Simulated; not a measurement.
# Band structure of Na₂S

Na₂S (space group Fm3̄m, No. 225), a = 6.547 Å. The plot shows bands calculated with the PBE functional (a plane-wave cutoff of 420 eV and 8 × 8 × 8 k-points). Zero is the top of the valence band.

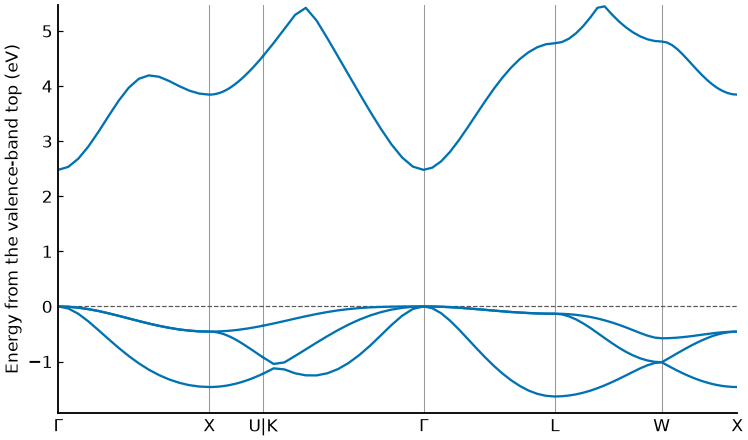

Both band edges lie at Γ on this path. The smallest gap on the path, 2.48 eV, is a vertical one to within 0.01 eV. The uppermost set of filled bands, three in number, spans 1.6 eV on these lines. PBE as a rule gives too small a gap, so the measured one is probably larger.

Measured cost: 6.8 s on 2 threads of Arm Neoverse V1, shared host (SCF, bands and DOS, PBE, Na2S, 3 atoms, k-mesh 8×8×8, cutoff 420 eV, dense mesh 12×12×12).
